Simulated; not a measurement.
## Run report: Ti$_{12}$CO, single-point calculation (part 1 of 2)

System: Ti$_{12}$CO (slab, 14 atoms in the cell).
Method: DFT PBE+D3(BJ), scalar-relativistic, plane waves, PAW, PAW set soft_1, no spin polarisation.

The structure derives from an entry of the Crystallography Open Database. Figures and captions count atoms from 1; the log counts them from 0 in places.

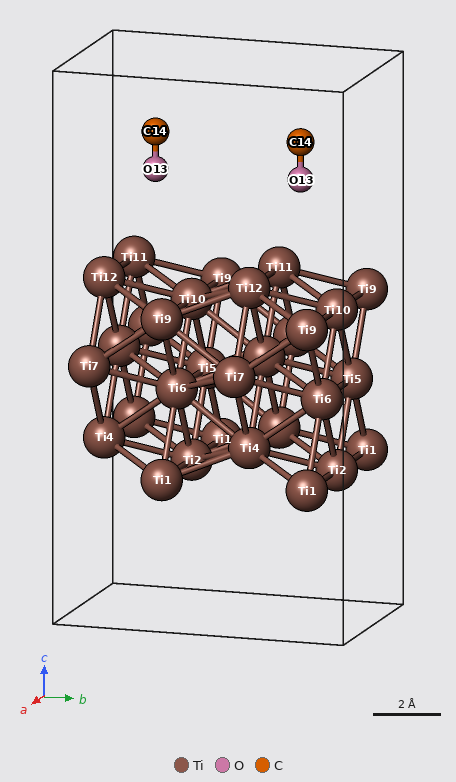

Figure 1. The input geometry (ball-and-stick view of the 1 × 2 repeat of the cell, with the vacuum cut short, seen slightly off an axis; atoms are numbered from 1 in the order of the input). An atom can appear more than once, as a periodic image. Near neighbours in the periodic cell (some may lie outside the picture): Ti has 8 Ti at 2.82 to 2.89 Å; Ti has 10 Ti at 2.79 to 2.89 Å; Ti has 12 Ti at 2.79 to 2.89 Å; O has 1 C at 1.15 Å; C has 1 O at 1.15 Å.

Input
```yaml
crystal:
  lattice:
    - [5.7723543929, 0.0, 0.0]
    - [0.0, 4.5739693188, 0.0]
    - [0.0, 0.0, 24.6019455519]
  atoms:
    - { symbol: Ti, position: [0.0, 0.75, 0.1625887673] }
    - { symbol: Ti, position: [0.5, 0.75, 0.1625887673] }
    - { symbol: Ti, position: [0.25, 0.25, 0.1964546902] }
    - { symbol: Ti, position: [0.75, 0.25, 0.1964546902] }
    - { symbol: Ti, position: [0.25, 0.75, 0.264186536] }
    - { symbol: Ti, position: [0.75, 0.75, 0.264186536] }
    - { symbol: Ti, position: [0.0, 0.25, 0.2979683293] }
    - { symbol: Ti, position: [0.5, 0.25, 0.2979683293] }
    - { symbol: Ti, position: [0.0, 0.75, 0.3632360283] }
    - { symbol: Ti, position: [0.5, 0.75, 0.3632360283] }
    - { symbol: Ti, position: [0.25, 0.25, 0.3963892015] }
    - { symbol: Ti, position: [0.75, 0.25, 0.3963892015] }
    - { symbol: O, position: [0.5, 0.5, 0.5223954961] }
    - { symbol: C, position: [0.5, 0.5, 0.5691397667] }
basis:
  ecutwfc: 420
kpoints:
  mp_grid: { grid: [5, 6, 1] }
hamiltonian:
  xc: pbe
  pseudopotentials: { kind: paw, paw: { folder: soft_1 } }
  dispersion: d3bj
scf:
  occupations: { method: gaussian, width: 0.1 }
output:
  forces: true
  eigenvalues: true
efield:
  axis: 3
  dipole_correction: true
  ramp_width: 0.04
```

Launch command:
```bash
dft run input.yaml --threads 4 --pin off --max-ram 12288MiB --backend cpu --events-out ev --progress --plain --runs-dir out
```

What the program printed
```
Engine: dft, aarch64-unknown-linux-gnu
Pseudopotentials: kind: paw
Pseudopotential: Ti, paw, valence charge 12, recommended cutoff 420 eV (normal), [file]
Pseudopotential: O, paw, valence charge 6, recommended cutoff 420 eV (normal), [file]
Pseudopotential: C, paw, valence charge 4, recommended cutoff 420 eV (normal), [file]
Functional definition: PBE
  parameter kappa = 0.804
  parameter beta = 0.06672455060314922
  exchange = pbe_x(kappa = kappa, mu = beta*pi^2/3)
  correlation = pbe_c(beta = beta)
Crystal: 14 atoms, lattice volume = 649.555 Å³
Basis set: ecut = 420 eV, 12687 PW (Γ), exchange–correlation on 80×64×360 points (8 copies of the dense FFT grid, shifted against one another)
Bands: 93, of which v1, the nominal top of the filled ones, is band 77 counted from 1 (76 counted from 0)
Symmetry: 2 space group operations
Space group: Pm (ITA 6), of the structure as read, at distance tolerance 8.7e-5 Å
k-points: 12 of 30 (time reversal used)
Non-local potential: Ti, projectors of the file, l = 0: 3, l = 1: 2, l = 2: 3, l = 3: 1
Non-local potential: O, projectors of the file, l = 0: 2, l = 1: 2, l = 2: 1
Non-local potential: C, projectors of the file, l = 0: 2, l = 1: 2, l = 2: 1
PAW form: soft (Blöchl's): semilocal exchange-correlation on the pseudo side does not see the compensation charge
PAW one-centre angular grid: Ti, 590 points (default); XC on 64 Gauss nodes
PAW one-centre angular grid: O, 110 points (default); XC on 64 Gauss nodes
PAW one-centre angular grid: C, 110 points (default); XC on 64 Gauss nodes
Initial wavefunctions: pseudopotential atomic-orbital guess
Functional: x = pbe(κ = 0.804, μ = 0.2195149727645171), c = pbe(β = 0.06672455060314922)
SCF iter   1: F=—  HF=-30823.674751 eV  |F-HF|=—  |Δ(HF+E_count)|=         —  Δρ=5.47e-2  dr2=1.54e2  ethr=3.10e-3  p=-0.000 e·Å  D=-7.46e-8 V/Å  ΔV_dip=0.00 eV  dr2_dipole=3.02e-1  V_vac-E_F(+/−)=8.19/8.19 eV  ⟨swp⟩=9.8  Hψ=5588  notcnv=0
efield: sawtooth ramp at fractional position 0.8459 (placed from the atoms, in the widest stretch of the axis that holds none; the zero of the levels goes with the place), width 0.0400; the density the first Hamiltonian is built on has a dipole p = -0.000 e·Å; the dipole correction subtracts the counter field D = -7.46e-8 V/Å, which shifts the + side's vacuum level by +0.00 eV against the − side's; the planar-averaged density in the ramp window peaks in size at 9.1e-7 e/Å³
preconditioner: auto → LDOS  [metal: Δε(μ)=0.039 eV  Ē_g=3.187 eV  σ=0.100 eV  W_gap=0.21  n_scr=108 (ndim 8)  ℏωp=10.9 eV  f_vac=0.546  D(μ)=15.88/eV (n_scr^D=108)  β→1.0]
SCF iter   2: F=—  HF=-30835.087964 eV  |F-HF|=—  |Δ(HF+E_count)|=    1.14e1  Δρ=8.23e-2  dr2=9.49e2  ethr=3.10e-3  p=0.186 e·Å  D=5.17e-2 V/Å  ΔV_dip=-1.27 eV  dr2_dipole=2.62e2  V_vac-E_F(+/−)=-0.71/0.57 eV  ⟨swp⟩=19.8  Hψ=12910  notcnv=0  defer=41  recentre
SCF iter   3: F=—  HF=-30815.308598 eV  |F-HF|=—  |Δ(HF+E_count)|=    1.98e1  Δρ=3.21e-2  dr2=5.55e1  ethr=3.10e-3  p=0.012 e·Å  D=3.31e-3 V/Å  ΔV_dip=-0.08 eV  dr2_dipole=2.86e-2  V_vac-E_F(+/−)=6.80/6.85 eV  ⟨swp⟩=13.7  Hψ=6732  notcnv=1  defer=54
SCF iter   4: F=—  HF=-30817.737871 eV  |F-HF|=—  |Δ(HF+E_count)|=    2.43e0  Δρ=4.87e-2  dr2=1.15e2  ethr=3.10e-3  p=-1.285 e·Å  D=-3.58e-1 V/Å  ΔV_dip=8.81 eV  dr2_dipole=7.21e1  V_vac-E_F(+/−)=13.01/4.21 eV  ⟨swp⟩=9.2  Hψ=2935  notcnv=0  defer=48  recentre
SCF iter   5: F=—  HF=-30812.228895 eV  |F-HF|=—  |Δ(HF+E_count)|=    5.51e0  Δρ=1.55e-2  dr2=5.60e0  ethr=3.10e-3  p=-0.795 e·Å  D=-2.22e-1 V/Å  ΔV_dip=5.45 eV  dr2_dipole=6.52e-1  V_vac-E_F(+/−)=10.47/5.03 eV  ⟨swp⟩=4.3  Hψ=2170  notcnv=0  defer=35
SCF iter   6: F=—  HF=-30811.865125 eV  |F-HF|=—  |Δ(HF+E_count)|=   3.64e-1  Δρ=7.72e-3  dr2=2.22e0  ethr=3.10e-3  p=-0.862 e·Å  D=-2.40e-1 V/Å  ΔV_dip=5.91 eV  dr2_dipole=1.13e0  V_vac-E_F(+/−)=10.49/4.61 eV  ⟨swp⟩=2.8  Hψ=1819  notcnv=0  defer=33
SCF iter   7: F=—  HF=-30811.608385 eV  |F-HF|=—  |Δ(HF+E_count)|=   2.57e-1  Δρ=5.59e-3  dr2=1.00e0  ethr=1.44e-3  p=-0.612 e·Å  D=-1.71e-1 V/Å  ΔV_dip=4.20 eV  dr2_dipole=6.78e-1  V_vac-E_F(+/−)=8.42/4.23 eV  ⟨swp⟩=3.9  Hψ=2023  notcnv=0  defer=34
SCF iter   8: F=—  HF=-30811.446864 eV  |F-HF|=—  |Δ(HF+E_count)|=   1.62e-1  Δρ=4.45e-3  dr2=6.00e-1  ethr=6.50e-4  p=-0.347 e·Å  D=-9.66e-2 V/Å  ΔV_dip=2.38 eV  dr2_dipole=1.07e-1  V_vac-E_F(+/−)=6.37/3.99 eV  ⟨swp⟩=2.9  Hψ=1481  notcnv=0  defer=33
SCF iter   9: F=—  HF=-30811.285689 eV  |F-HF|=—  |Δ(HF+E_count)|=   1.61e-1  Δρ=2.56e-3  dr2=1.93e-1  ethr=3.90e-4  p=-0.291 e·Å  D=-8.11e-2 V/Å  ΔV_dip=1.99 eV  dr2_dipole=1.04e-1  V_vac-E_F(+/−)=5.86/3.87 eV  ⟨swp⟩=3.2  Hψ=1629  notcnv=0  defer=33
SCF iter  10: F=—  HF=-30811.206257 eV  |F-HF|=—  |Δ(HF+E_count)|=   7.94e-2  Δρ=1.93e-3  dr2=9.45e-2  ethr=1.25e-4  p=-0.102 e·Å  D=-2.84e-2 V/Å  ΔV_dip=0.70 eV  dr2_dipole=1.02e-5  V_vac-E_F(+/−)=4.51/3.81 eV  ⟨swp⟩=3.1  Hψ=1835  notcnv=0  defer=31
SCF iter  11: F=—  HF=-30811.183114 eV  |F-HF|=—  |Δ(HF+E_count)|=   2.31e-2  Δρ=1.04e-3  dr2=5.31e-2  ethr=6.14e-5  p=0.035 e·Å  D=9.87e-3 V/Å  ΔV_dip=-0.24 eV  dr2_dipole=3.07e-2  V_vac-E_F(+/−)=3.61/3.85 eV  ⟨swp⟩=3.8  Hψ=1934  notcnv=0  defer=33
SCF iter  12: F=—  HF=-30811.180731 eV  |F-HF|=—  |Δ(HF+E_count)|=   2.38e-3  Δρ=4.54e-4  dr2=1.24e-2  ethr=3.45e-5  p=0.000 e·Å  D=7.61e-5 V/Å  ΔV_dip=-0.00 eV  dr2_dipole=5.36e-3  V_vac-E_F(+/−)=3.83/3.83 eV  ⟨swp⟩=4.3  Hψ=1975  notcnv=0  defer=30
SCF iter  13: F=—  HF=-30811.180975 eV  |F-HF|=—  |Δ(HF+E_count)|=   2.45e-4  Δρ=1.16e-4  dr2=3.90e-4  ethr=8.05e-6  p=-0.005 e·Å  D=-1.26e-3 V/Å  ΔV_dip=0.03 eV  dr2_dipole=1.18e-4  V_vac-E_F(+/−)=3.83/3.80 eV  ⟨swp⟩=1.7  Hψ=1147  notcnv=0  defer=29
SCF iter  14: F=—  HF=-30811.181019 eV  |F-HF|=—  |Δ(HF+E_count)|=   4.34e-5  Δρ=7.85e-5  dr2=7.15e-5  ethr=2.53e-7  p=-0.006 e·Å  D=-1.54e-3 V/Å  ΔV_dip=0.04 eV  dr2_dipole=6.77e-8  V_vac-E_F(+/−)=3.83/3.80 eV  ⟨swp⟩=3.0  Hψ=1650  notcnv=0  defer=29
SCF iter  15: F=—  HF=-30811.181169 eV  |F-HF|=—  |Δ(HF+E_count)|=   1.51e-4  Δρ=6.20e-5  dr2=2.67e-5  ethr=4.64e-8  p=-0.006 e·Å  D=-1.69e-3 V/Å  ΔV_dip=0.04 eV  dr2_dipole=1.68e-7  V_vac-E_F(+/−)=3.84/3.79 eV  ⟨swp⟩=3.0  Hψ=1573  notcnv=0  defer=29
SCF iter  16: F=—  HF=-30811.181168 eV  |F-HF|=—  |Δ(HF+E_count)|=   1.02e-6  Δρ=1.37e-5  dr2=2.33e-6  ethr=1.73e-8  p=-0.006 e·Å  D=-1.64e-3 V/Å  ΔV_dip=0.04 eV  dr2_dipole=4.82e-7  V_vac-E_F(+/−)=3.83/3.79 eV  ⟨swp⟩=3.0  Hψ=1367  notcnv=0  defer=29
SCF iter  17: F=—  HF=-30811.181170 eV  |F-HF|=—  |Δ(HF+E_count)|=   1.78e-6  Δρ=6.91e-6  dr2=3.43e-7  ethr=1.51e-9  p=-0.006 e·Å  D=-1.68e-3 V/Å  ΔV_dip=0.04 eV  dr2_dipole=7.83e-10  V_vac-E_F(+/−)=3.83/3.79 eV  ⟨swp⟩=2.8  Hψ=1514  notcnv=0  defer=29
SCF iter  18: F=-30811.181171 eV  HF=-30811.181171 eV  |F-HF|=1.59e-8  |Δ(HF+E_count)|=   6.36e-7  Δρ=2.45e-6  dr2=6.05e-8  ethr=6.49e-11  p=-0.006 e·Å  D=-1.71e-3 V/Å  ΔV_dip=0.04 eV  dr2_dipole=5.83e-9  V_vac-E_F(+/−)=3.83/3.79 eV  ⟨swp⟩=23.8  Hψ=6913  notcnv=0
SCF 1 converged in 18 iterations: F = -30811.181171 eV  dr2 = 6.05e-8
  greatest PAW one-centre occupation: 0.999 electrons in one spin orbital (limit 2), on the Ti atom at site 5 (counted from 0), in its partial waves of l = 0
```

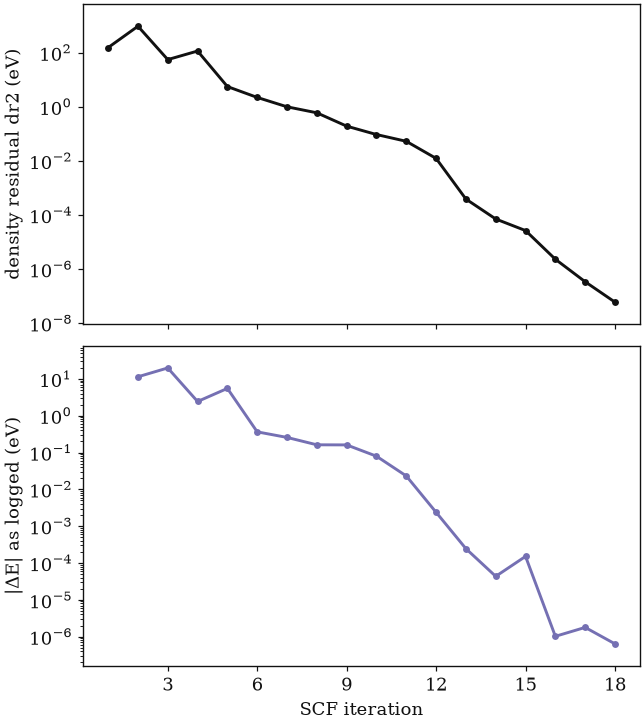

Figure 2. Convergence of the self-consistent field: density residual dr2 and size of the energy change against the SCF iteration. The residual falls unevenly and jumps up by a factor of two or more 2 times on the way down.

```
SCF converged after 18 iterations
Free energy (F): -30811.181171 eV
Harris-Foulkes:  -30811.181171 eV  (|F-HF|=1.59e-8)
Internal energy: -30811.077692 eV  (E = F + TS)
E sigma→0 (E₀):  -30811.129431 eV
Entropy (-TS):   -0.103479 eV (-7.391 meV/atom)
Fermi energy:    2.134570 eV
Dipole field:    D = -0.001652 V/Å  (p = -0.005931 e·Å, saw-weighted, corrected)
Work function:   Φ+ = 3.8322 eV   Φ− = 3.7915 eV
Levels:          The Fermi level and band energies are counted from a zero that moves with the ramp; work functions are not
--- Per-component energies (eV) ---
  E_band       = -3601.077201
  E_kinetic    = 3624.680473
  E_local      = -153305.648086  (includes V_loc(G=0)·N_el)
  E_nonlocal   = 810.717681
  E_hartree    = 74648.735191
  E_xc         = -1503.828286
  E_vxc        = -1882.646706  (∫ρ·V_xc dr)
  E_paw        = -12772.598987  (= ΣΔE_a)
  E_vpaw       = -2145.237258  (= ΣTr[D̂ρ^β])
  E_aug_tail   = -0.000149  (compensation charges beyond the density's cutoff)
  E_efield     = 0.000005  (sawtooth field / dipole correction)
  E_vefield    = -0.430554  (∫n·V_field dr)
  E_ewald      = 57692.224292
  E_disp       = -5.359826  (pairwise vdW)
  E_smearing   = -0.103479  (= −TS)
  E_closure    = 0.000000  (closes the sum)
  Σ components = -30811.181171   (vs F -30811.181171, Δ=0.00e0)
```

The PBE+D3(BJ) single point behind this (14 atoms in its input) needed 92 s of wall time on 4 threads of Arm Neoverse N1, with a peak memory of 1.6 GiB. The host was shared, and the program was a development build.
